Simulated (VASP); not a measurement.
# Band structures of BaS and BaTe

BaS and BaTe in one structure type (Fm3̄m), both computed with LDA in VASP. They differ in one element alone, S and Te, which stand in one column of the periodic table. Each panel has its zero at its own valence-band top.

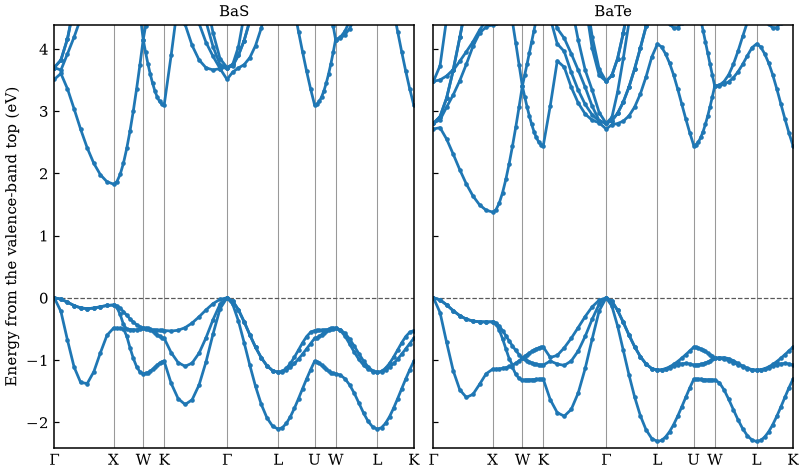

| compound | a (Å) | gap on the path (eV) | kind | valence top | conduction bottom |
| --- | --- | --- | --- | --- | --- |
| BaS | 6.30 | 1.83 | indirect | Γ | X |
| BaTe | 6.99 | 1.38 | indirect | Γ | X |

From BaS to BaTe the gap falls, from 1.83 to 1.38 eV. Both gaps are indirect on this path. Spin–orbit coupling is left out, which matters most for the heaviest of them.

Wall times of the underlying runs (VASP, SCF and bands, LDA, 2 atoms, k-mesh 6×6×6, cutoff 350 eV), on shared hosts:

| formula | hardware | wall time |
| --- | --- | --- |
| BaS | 4 MPI ranks of Intel Xeon Platinum 8259CL at 2.50GHz (Skylake/Cascade Lake) | 12 s |
| BaTe | 4 MPI ranks of AMD EPYC 7R43 (Zen 3) | 31 s |
